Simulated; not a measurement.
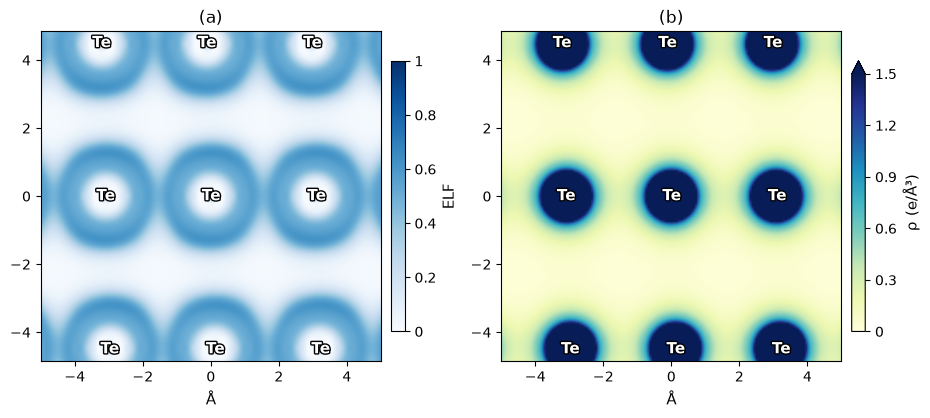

*Te. (a) ELF; (b) valence charge density (pseudo) on the (011̄) plane of the conventional cell.*

Space group P-1; a structure from a database of computed crystals, not necessarily the ambient phase; changed on purpose from its base cell (engineering shear strain xz -0.0933, normal strain along z +0.0700); computed pressure about −3 GPa in this cell.

Computed with DFT PBEsol, scalar-relativistic, plane waves, PAW.

The density is the valence pseudo-density of a PAW calculation; it isn't the true density close to the nuclei.

```yaml
crystal:
  lattice:
    - [2.16772, 1.29939, 1.79620]
    - [-0.08289, -2.59878, 1.90120]
    - [2.33350, -1.29939, -2.00619]
  atoms:
    - { symbol: Te, position: [0.50000, 0.50000, 0.50000] }
```

Q: Read the bonding off the picture.

A: The section cuts through Te sites.
Te–Te (3.10 Å): the density is about 0.26 e/Å³ at the midpoint; the ELF peaks at about 0.55 in the valence shell of Te, 1.2 Å from its nucleus, and is about 0.50 at the midpoint.
Between the atoms the lowest density in this plane is 0.02 e/Å³.

Q: Does the calculation make it a metal, or give it a gap?

A: It is metallic or semimetallic at this level of theory: no gap opens.

Timing: the PBEsol single point behind this took 82 s of wall time on one thread of Arm Neoverse N1, with a peak memory of 0.82 GiB. The command was `dft run input.yaml --threads 1 --pin off --max-ram 2048MiB --backend cpu --events-out ev --progress --plain --runs-dir out`. The host was shared, so the time is rough. The program was a development build.
